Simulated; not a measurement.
# Phonon dispersion of Si

Si in the cubic space group Fd3̄m; a = 5.419 Å. The plot shows phonons computed with PBE+D3(BJ) in Quantum ESPRESSO and phonopy from the forces in 3 × 3 × 3 supercells with displaced atoms, at the computed lattice constants. The density of states beside it is slightly smoothed.

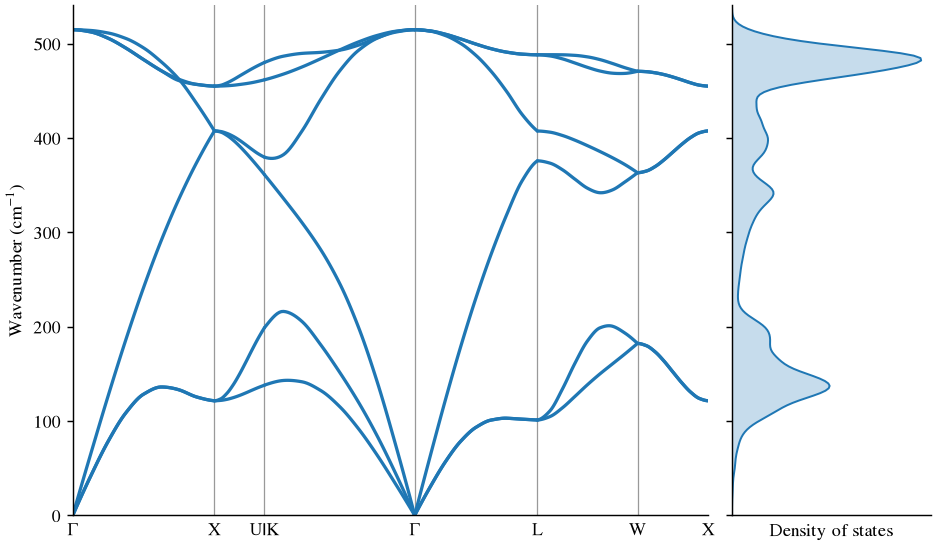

Six branches are drawn, three for each of the two atoms of the primitive cell. The slopes of the acoustic branches next to Γ give speeds of sound towards X of 5.3 km/s for the two transverse waves and 8.3 km/s for the longitudinal one. With these modes the heat capacity at 300 K is 79 % of the Dulong–Petit value.

| point | frequencies (cm⁻¹) |
| --- | --- |
| Γ | 0.0 (3×), 515 (3×) |
| X | 121 (2×), 407 (2×), 455 (2×) |
| U, K | 138, 199, 361, 380, 462, 480 |
| L | 101 (2×), 376, 407, 488 (2×) |
| W | 182 (2×), 363 (2×), 471 (2×) |

The crystal structure behind this run, an ordinary form of Si, was measured under non-ambient conditions.

Wall times in the study that this comes from, which may hold more runs than are used here (Quantum ESPRESSO's pw.x, PBE+D3(BJ), Si, cutoff 40 Ry), all on 8 MPI ranks of Intel Xeon Platinum 8488C (Sapphire Rapids), shared host:

| run | atoms | k-mesh | supercell | wall time |
| --- | --- | --- | --- | --- |
| SCF | 2 | 6×6×6 | – | 2 s |
| cell relaxation | 2 | 10×10×10 | – | 5.1 s |
| SCF | 2 | 12×12×12 | – | 2.8 s |
| SCF | 54 in the unit cell | 3×3×3 | 3×3×3 | 8.2 min |

[This study's Quantum ESPRESSO runs used version 7.5.]
